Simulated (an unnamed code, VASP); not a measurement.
**CaF2 (Fluorite): VASP beside the unnamed code**

Wanted: the spread between two codes on one cell, functional and k mesh. The cell comes out of the VASP series on this material, whose earlier steps may have relaxed, scaled or displaced it; both programs get it as it stands.

Calculated with the unnamed code; plane waves, with VASP 6.6.1 beside it; relaxation of cell and atoms at LDA.

**1. Starting point**

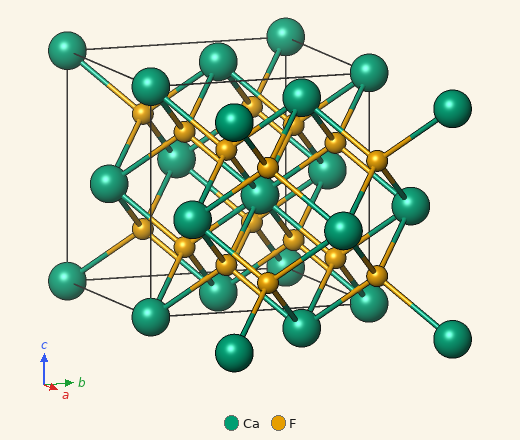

The cell as given, slightly off an axis (calcium teal, fluorine orange). 2×1×1 cells are drawn. This picture shows the conventional cell, with its axes. Some periodic images of atoms are drawn too.

**2. The unnamed code: relaxation of cell and atoms, LDA**

The unnamed code runs on its default PAW (the set named soft_2) files.

The relaxed volume is the usual yardstick between codes: its relative difference is about their pressure difference at one cell divided by the bulk modulus.

Input file input.yaml:

```yaml
crystal:
  lattice:
    - [0.0, 2.6688816037, 2.6688816037]
    - [2.6688816037, 0.0, 2.6688816037]
    - [2.6688816037, 2.6688816037, 0.0]
  atoms:
    - { symbol: Ca, position: [0.0, 0.0, 0.0] }
    - { symbol: F, position: [0.25, 0.25, 0.25] }
    - { symbol: F, position: [0.75, 0.75, 0.75] }
hamiltonian:
  xc: lda
  pseudopotentials: { kind: paw }
kpoints:
  mp_grid: { grid: [7, 7, 7] }
scf:
  occupations: { method: gaussian, width: 0.05 }
relax:
  f_tol: 0.01
  max_steps: 60
  cell: { stress_tol: 0.05 }
output:
  forces: true
  stress: true
```

Command:

```
dft run input.yaml --threads 4 --pin off --max-ram 9216MiB --backend cpu --events-out ev --progress --plain --runs-dir out
```

Numbers of over 12 decimals in the logs are rounded to 6 here.

What it wrote:

```text
Engine: dft, aarch64-unknown-linux-gnu
Pseudopotentials: kind: paw
Pseudopotential: Ca, paw, valence charge 10, recommended cutoff 420 eV (normal), Ca.paw
Pseudopotential: F, paw, valence charge 7, recommended cutoff 420 eV (normal), F.paw
Functional definition: SPW92
  exchange = slater_x
  correlation = pw_c
Crystal: 3 atoms, lattice volume = 38.021 Å³
Basis set: ecut = 420 eV, 725 PW (Γ)
Bands: 16, of which v1, the nominal top of the filled ones, is band 12 counted from 1 (11 counted from 0)
Symmetry: 48 space group operations
Space group: Fm-3m (ITA 225), of the structure as read, at distance tolerance 3.4e-5 Å
k-points: 20 of 343
Non-local potential: Ca, projectors of the file, l = 0: 3, l = 1: 2, l = 2: 2
Non-local potential: F, projectors of the file, l = 0: 2, l = 1: 2, l = 2: 1
PAW form: soft (Blöchl's): semilocal exchange-correlation on the pseudo side does not see the compensation charge
PAW frozen core: Ca, regenerated for the run's functional, and the local potential with it (the file was generated under x = pbe(κ = 0.804, μ = 0.219515), c = pbe(β = 0.066725))
PAW frozen core: F, regenerated for the run's functional, and the local potential with it (the file was generated under x = pbe(κ = 0.804, μ = 0.219515), c = pbe(β = 0.066725))
PAW one-centre angular grid: Ca, 110 points (default); XC on 64 Gauss nodes
PAW one-centre angular grid: F, 110 points (default); XC on 64 Gauss nodes
Initial density: superposition of atomic densities (neutral atoms: chi_scale 0, normalization atom), corrected by the library's trained network
Initial wavefunctions: pseudopotential atomic-orbital guess
Functional: x = slater, c = lda
SCF iter   1: F=—  HF=-3366.688216 eV  |F-HF|=—  |Δ(HF+E_count)|=         —  Δρ=1.96e-2  dr2=1.04e-1  ethr=1.77e-3  ⟨swp⟩=6.5  Hψ=1985  notcnv=0
preconditioner: auto → none  [insulator: Δε(μ)=7.101 eV  Ē_g=18.348 eV  σ=0.050 eV  W_gap=1.00  n_scr=14 (ndim 8)  ℏωp=28.2 eV  f_vac=0.104  D(μ)=0.00/eV (n_scr^D=0)  ε∞_Penn≈3.4]
SCF iter   2: F=—  HF=-3366.661788 eV  |F-HF|=—  |Δ(HF+E_count)|=   2.64e-2  Δρ=1.03e-2  dr2=1.91e-2  ethr=4.34e-4  ⟨swp⟩=2.0  Hψ=757  notcnv=0
SCF iter   3: F=—  HF=-3366.655627 eV  |F-HF|=—  |Δ(HF+E_count)|=   6.16e-3  Δρ=2.03e-3  dr2=7.93e-4  ethr=7.95e-5  ⟨swp⟩=2.0  Hψ=544  notcnv=0
SCF iter   4: F=—  HF=-3366.655387 eV  |F-HF|=—  |Δ(HF+E_count)|=   2.41e-4  Δρ=4.75e-4  dr2=2.31e-5  ethr=3.30e-6  ⟨swp⟩=2.2  Hψ=544  notcnv=0
SCF iter   5: F=—  HF=-3366.655380 eV  |F-HF|=—  |Δ(HF+E_count)|=   7.07e-6  Δρ=3.28e-5  dr2=1.64e-7  ethr=9.63e-8  ⟨swp⟩=2.5  Hψ=527  notcnv=0
SCF iter   6: F=-3366.655380 eV  HF=-3366.655380 eV  |F-HF|=2.71e-9  |Δ(HF+E_count)|=   9.68e-9  Δρ=3.57e-6  dr2=3.34e-9  ethr=4.17e-10  ⟨swp⟩=4.0  Hψ=1021  notcnv=0
SCF 1 converged in 6 iterations: F = -3366.655380 eV  dr2 = 3.34e-9
  greatest PAW one-centre occupation: 0.996 electrons in one spin orbital (limit 2), on the Ca atom at site 0 (counted from 0), in its partial waves of l = 0
relax step   1: F+E_penalty+E_count = -3366.65537959 eV  Δ(F+E_penalty+E_count) = +0.000e0 eV  max|allowed force component| = 7.710e-18 eV/Å  Δτ_max = 0.0000 Å  P = -0.666 GPa  Ω = 38.021 Å³  (6 SCF iters, dr2 threshold 1.00e-7 eV, accepted)
[...]
relax step   2: F+E_penalty+E_count = -3366.65692165 eV  Δ(F+E_penalty+E_count) = -1.542e-3 eV  max|allowed force component| = 4.626e-17 eV/Å  Δτ_max = 0.0000 Å  P = -0.102 GPa  Ω = 37.825 Å³  energy of the carried Pulay correction = +1.072e-3 eV  (4 SCF iters, dr2 threshold 3.00e-7 eV, accepted)
[...]
relax step   3: F+E_penalty+E_count = -3366.65712479 eV  Δ(F+E_penalty+E_count) = -2.031e-4 eV  max|allowed force component| = 4.318e-17 eV/Å  Δτ_max = 0.0000 Å  P = +0.002 GPa  Ω = 37.790 Å³  energy of the carried Pulay correction = +1.265e-3 eV  (4 SCF iters, dr2 threshold 2.58e-8 eV, accepted)
[...]
relax step   4: F+E_penalty+E_count = -3366.65568367 eV  Δ(F+E_penalty+E_count) = +1.441e-3 eV  max|allowed force component| = 4.395e-17 eV/Å  Δτ_max = 0.0000 Å  P = -0.061 GPa  Ω = 37.790 Å³  stress off target by 6.06e-2 GPa  SCF on the basis re-selected at this cell (its energy is not comparable with the rows above)  (5 SCF iters)
[...]
relax step   5: F+E_penalty+E_count = -3366.65580167 eV  Δ(F+E_penalty+E_count) = -1.180e-4 eV  max|allowed force component| = 5.089e-17 eV/Å  Δτ_max = 0.0000 Å  P = -0.003 GPa  Ω = 37.769 Å³  energy of the carried Pulay correction = +1.139e-4 eV  (4 SCF iters, dr2 threshold 9.18e-9 eV, accepted)
[...]
relax step   6: F+E_penalty+E_count = -3366.65580167 eV  Δ(F+E_penalty+E_count) = -2.260e-10 eV  max|allowed force component| = 5.089e-17 eV/Å  Δτ_max = 0.0000 Å  P = -0.005 GPa  Ω = 37.769 Å³  stress off target by 5.17e-3 GPa  SCF on the basis re-selected at this cell (its energy is not comparable with the rows above)  (5 SCF iters)
basis re-selected at this cell: Δ(F+E_penalty+E_count) = -2.260e-10 eV, ΔP = -0.002 GPa vs the last step (what re-selecting the basis moved, of the pressure what is left beyond the Pulay correction that the steps carried, after the strain that the cell walked since its last selection, with what the two solves' SCF thresholds leave and, on support functions, any second-order correction that the steps lacked; it is no  [...]
SCF converged after 5 iterations
Free energy (F): -3366.655802 eV
Harris-Foulkes:  -3366.655802 eV  (|F-HF|=5.46e-12)
Internal energy: -3366.655802 eV  (E = F + TS)
E sigma→0 (E₀):  -3366.655802 eV
Fermi energy:    7.327781 eV
--- Per-component energies (eV) ---
  E_band       = -173.909154
  E_kinetic    = 691.841708
  E_local      = -1725.562390  (includes V_loc(G=0)·N_el)
  E_nonlocal   = 218.431467
  E_hartree    = 608.367226
  E_xc         = -293.506501
  E_vxc        = -374.965184  (∫ρ·V_xc dr)
  E_paw        = -1191.635884  (= ΣΔE_a)
  E_vpaw       = -200.393345  (= ΣTr[D̂ρ^β])
  E_aug_tail   = 0.004083  (compensation charges beyond the density's cutoff)
  E_ewald      = -1675.105179
  E_core_change = 0.509669  (= ΣΔE_core)
  E_smearing   = -0.000000  (= −TS)
  E_closure    = 0.000000  (closes the sum)
  Σ components = -3366.655802   (vs F -3366.655802, Δ=0.00e0)
--- Forces (eV/Å), atoms counted from 1 ---
  atom   1  Ca    -0.00000000     0.00000000    -0.00000000
  atom   2  F      0.00000000     0.00000000     0.00000000
  atom   3  F     -0.00000000    -0.00000000    -0.00000000
  max |Σ_I F_I| component: 1.39e-17 eV/Å
--- Stress (GPa, compression-positive) ---
       -0.005171       0.000000      -0.000000
       -0.000000      -0.005171       0.000000
       -0.000000      -0.000000      -0.005171
  P = ⅓ Tr σ = -0.0052 GPa (-0.052 kbar)
--- Relaxed structure (4 steps of the walk, 4 accepted, 2 SCFs on fresh bases) ---
  F+E_penalty+E_count = -3366.65580167 eV   max|allowed force component| = 5.089e-17 eV/Å   (the final SCF, on the basis selected at the relaxed cell)
  cell:  # Å, volume = 37.7693 Å³
    - [0, 2.662990, 2.662990]
    - [2.662990, 0, 2.662990]
    - [2.662990, 2.662990, 0]
  atoms:
    - { symbol: Ca, position: [0, 0, 0] }
    - { symbol: F, position: [0.250000, 0.250000, 0.250000] }
    - { symbol: F, position: [0.750000, 0.750000, 0.750000] }
```

The job ended after 1.2 s (4 threads of Arm Neoverse V2, shared host; peak memory 0.35 GiB).

**3. VASP: relaxation of cell and atoms, LDA**

The same cell, functional (in two slightly different forms), mesh and smearing now go to VASP, with its own data sets and cutoff.

Lines of VASP's logs that name or quote its potential files are left out.

Input file INCAR:

```
SYSTEM = CaF2
PREC = Accurate
ENCUT = 520
EDIFF = 1E-06
NELM = 100
ISMEAR = 0
SIGMA = 0.05
LREAL = .FALSE.
ALGO = Normal
GGA = CA
NBANDS = 18
LORBIT = 11
LWAVE = .FALSE.
LCHARG = .FALSE.
KPAR = 2
IBRION = 2
NSW = 60
ISIF = 3
EDIFFG = -0.01
```

Input file POSCAR:

```
CaF2
1.0
    0.0000000000      2.6688816037      2.6688816037
    2.6688816037      0.0000000000      2.6688816037
    2.6688816037      2.6688816037      0.0000000000
Ca F
1 2
Direct
    0.0000000000      0.0000000000      0.0000000000
    0.2500000000      0.2500000000      0.2500000000
    0.7500000000      0.7500000000      0.7500000000
```

Input file KPOINTS:

```
Automatic mesh
0
Gamma
7 7 7
0 0 0
```

PAW data sets: Ca_sv and F (LDA family, release 64).

Command:

```
mpirun -np 2 vasp_std
```

What it wrote:

```text
[banner, memory and clock lines left out]
running    2 mpi-ranks, on    1 nodes
 distrk:  each k-point on    1 cores,    2 groups
 distr:  one band on    1 cores,    1 groups

 POSCAR found type information on POSCAR CaF
 POSCAR found :  2 types and       3 ions
 LDA part: xc-table for (Slater(with rela. corr.)+CA(PZ))
 , standard interpolation
 POSCAR, INCAR and KPOINTS ok, starting setup
 FFT: planning ... GRIDC
 FFT: planning ... GRID_SOFT
 FFT: planning ... GRID
 WAVECAR not read
 entering main loop
       N       E                     dE             d eps       ncg     rms          rms(c)
DAV:   1     0.213720100317E+03    0.21372E+03   -0.13655E+04   720   0.137E+03
DAV:   2    -0.100119319296E+02   -0.22373E+03   -0.21614E+03   906   0.360E+02
DAV:   3    -0.199711094230E+02   -0.99592E+01   -0.99332E+01   790   0.825E+01
DAV:   4    -0.202847844718E+02   -0.31368E+00   -0.31341E+00  1160   0.116E+01
DAV:   5    -0.202873498402E+02   -0.25654E-02   -0.25652E-02   798   0.109E+00    0.770E+00
DAV:   6    -0.190688235264E+02    0.12185E+01   -0.53213E+00   738   0.164E+01    0.303E+00
DAV:   7    -0.190269539410E+02    0.41870E-01   -0.15603E-01   834   0.373E+00    0.165E+00
DAV:   8    -0.190066921643E+02    0.20262E-01   -0.30083E-02   902   0.194E+00    0.172E-01
DAV:   9    -0.190070901534E+02   -0.39799E-03   -0.45017E-03   976   0.519E-01    0.114E-01
DAV:  10    -0.190072294644E+02   -0.13931E-03   -0.39010E-04   838   0.170E-01    0.237E-02
DAV:  11    -0.190072359049E+02   -0.64405E-05   -0.24572E-05   834   0.527E-02    0.101E-02
DAV:  12    -0.190072350838E+02    0.82111E-06   -0.91767E-06  1148   0.280E-02
   1 F= -.19007235E+02 E0= -.19007235E+02  d E =-.190072E+02
 curvature:   0.00 expect dE= 0.000E+00 dE for cont linesearch  0.000E+00
 trial: gam= 0.00000 g(F)=  0.411E-46 g(S)=  0.159E-04 ort = 0.000E+00 (trialstep = 0.100E+01)
 search vector abs. value=  0.159E-04
 reached required accuracy - stopping structural energy minimisation
```

Parts of OUTCAR (step 3):

```text
ion  position               nearest neighbor table
   1  0.000  0.000  0.000-   3 2.31   3 2.31   3 2.31   2 2.31   3 2.31   2 2.31   2 2.31   2 2.31

  LATTYP: Found a face centered cubic cell.
 ALAT       =     5.3377632074

 Subroutine GETGRP returns: Found 48 space group operations
 (whereof 48 operations were pure point group operations)

The static configuration has the point symmetry O_h .

 Found     20 irreducible k-points:

   k-points           NKPTS =     20   k-points in BZ     NKDIM =     20   number of bands    NBANDS=     18

   dimension x,y,z NGX =    28 NGY =   28 NGZ =   28
   dimension x,y,z NGXF=    56 NGYF=   56 NGZF=   56

   ENCUT  =  520.0 eV  38.22 Ry    6.18 a.u.   7.02  7.02  7.02*2*pi/ulx,y,z

   NELECT =      24.0000    total number of electrons

 k-points in reciprocal lattice and weights: Automatic mesh
   0.00000000  0.00000000  0.00000000       0.003
   0.14285714  0.00000000  0.00000000       0.023
   0.28571429  0.00000000  0.00000000       0.023
   0.42857143  0.00000000  0.00000000       0.023
   0.14285714  0.14285714  0.00000000       0.017
   0.28571429  0.14285714  0.00000000       0.070
   0.42857143  0.14285714  0.00000000       0.070
  -0.42857143  0.14285714  0.00000000       0.070
  -0.28571429  0.14285714  0.00000000       0.070
[...]
-0.42857143  0.42857143  0.14285714       0.070
  -0.28571429  0.42857143  0.14285714       0.070

 average (electrostatic) potential at core
       1 -44.9617       2 -76.5061       3 -76.5061

 E-fermi :  -0.6851

 k-point     1 :       0.0000    0.0000    0.0000
  band No.  band energies     occupation
    ...
      8      -3.3710      2.00000
      9      -3.3710      2.00000
     10      -1.2393      2.00000
     11      -1.2393      2.00000
     12      -1.2393      2.00000
     13       6.3470      0.00000
     14       8.3141      0.00000
     15       8.3141      0.00000
     16      10.7792      0.00000
     17      10.7792      0.00000
    ...

 k-point     2 :       0.1429    0.0000    0.0000
  band No.  band energies     occupation
    ...
      8      -3.2658      2.00000
      9      -3.1697      2.00000
     10      -1.4993      2.00000
     11      -1.3438      2.00000
     12      -1.3438      2.00000
     13       6.8805      0.00000
     14       8.3673      0.00000
     15       8.3673      0.00000
     16      10.5639      0.00000
     17      10.7147      0.00000
    ...

 k-point     3 :       0.2857    0.0000    0.0000
  band No.  band energies     occupation
    ...
      8      -3.0064      2.00000
      9      -2.7317      2.00000
     10      -1.9881      2.00000
     11      -1.5903      2.00000
     12      -1.5903      2.00000
     13       7.9571      0.00000
     14       8.4813      0.00000
     15       8.4813      0.00000
     16      10.2677      0.00000
     17      10.5723      0.00000
    ...

  Total       -0.0181421     -0.0181421     -0.0181421     -0.0000000     -0.0000000     -0.0000000
  in kB       -0.7645038     -0.7645038     -0.7645038     -0.0000000     -0.0000000     -0.0000000
  external PRESSURE =      -0.7645038 kB  Pullay stress =       0.0000000 kB

  energy-cutoff  :      520.00
  volume of cell :       38.02
      direct lattice vectors                 reciprocal lattice vectors
     0.000000000  2.668881604  2.668881604    -0.187344391  0.187344391  0.187344391
     2.668881604  0.000000000  2.668881604     0.187344391 -0.187344391  0.187344391
     2.668881604  2.668881604  0.000000000     0.187344391  0.187344391 -0.187344391

 POSITION                                       TOTAL-FORCE (eV/Angst)
 -----------------------------------------------------------------------------------
      0.00000      0.00000      0.00000        -0.000000     -0.000000     -0.000000
      1.33444      1.33444      1.33444         0.000000      0.000000      0.000000
      4.00332      4.00332      4.00332        -0.000000     -0.000000     -0.000000
 -----------------------------------------------------------------------------------
    total drift:                                0.000000      0.000000      0.000000

  FREE ENERGIE OF THE ION-ELECTRON SYSTEM (eV)
  ---------------------------------------------------
  free  energy   TOTEN  =       -19.0072350838 eV

  energy  without entropy=      -19.0072350838  energy(sigma->0) =      -19.00723508

 reached required accuracy - stopping structural energy minimisation

 total charge
# of ion       s       p       d       tot
------------------------------------------
    1        2.026   5.873   0.258   8.157
    2        1.725   4.376   0.000   6.101
    3        1.725   4.376   0.000   6.101
--------------------------------------------------
tot          5.477  14.625   0.258  20.360

[... 3 further parts left out ...]
```

CONTCAR:

```
CaF2
   1.00000000000000
     0.0000000000000000    2.6688816037000000    2.6688816037000000
     2.6688816037000000    0.0000000000000000    2.6688816037000000
     2.6688816037000000    2.6688816037000000    0.0000000000000000
  Ca              F
     1     2
Direct
     0.0000000000000000    0.0000000000000000    0.0000000000000000
     0.2500000000000000    0.2500000000000000    0.2500000000000000
     0.7500000000000000    0.7500000000000000    0.7500000000000000
```

**4. Differences**

Known differences besides the PAW data sets themselves: the two LDA forms differ slightly; both relaxations stop at a tolerance, which leaves soft axes loose, and VASP keeps its plane-wave basis; the cutoff is 420 eV in the unnamed code and 520 eV in VASP; the unnamed code makes its cores anew for this functional, VASP keeps those of its LDA data sets; the unnamed code adds a Pulay correction to the stress that steers its cell, VASP none. Total energies have different zeros and are not compared.

Compared:

```csv
quantity,unnamed code,VASP,difference
volume (Å³),37.77,38.02,-0.66 %
"edge a after relaxation, in the typed setting (Å)",3.766,3.774,-0.22 %
```

The walks stopped with -0.01 GPa left in the unnamed code and -0.08 GPa in VASP; each walk ends within a tolerance, so the volume difference is uncertain by about these residues over the bulk modulus, most in soft cells.

**5. Outcome**

```
difference in volume (relaxation of cell and atoms, LDA) : -0.66 %
```

The difference in volume is -0.66 % (relaxation of cell and atoms, LDA), within the 1.2 % picked in this series as the mark of a large difference, as far as the stopping tolerances let one tell. Differences of this kind measure data sets and numerical settings, not the functional's error against experiment.

[Lines on the potential files, build, host, timing and source positions are cut from VASP's logs without a mark.]

[Logs are printed without paths, hosts, clocks, repeated set-up lines and the standing remarks that a program may print on its own settings, such as how far it seeks lower states.]

[Hosts, paths, dates, database ids (printed as entryN), source tags and the programs' standing remarks are cut or masked in the printed files.]
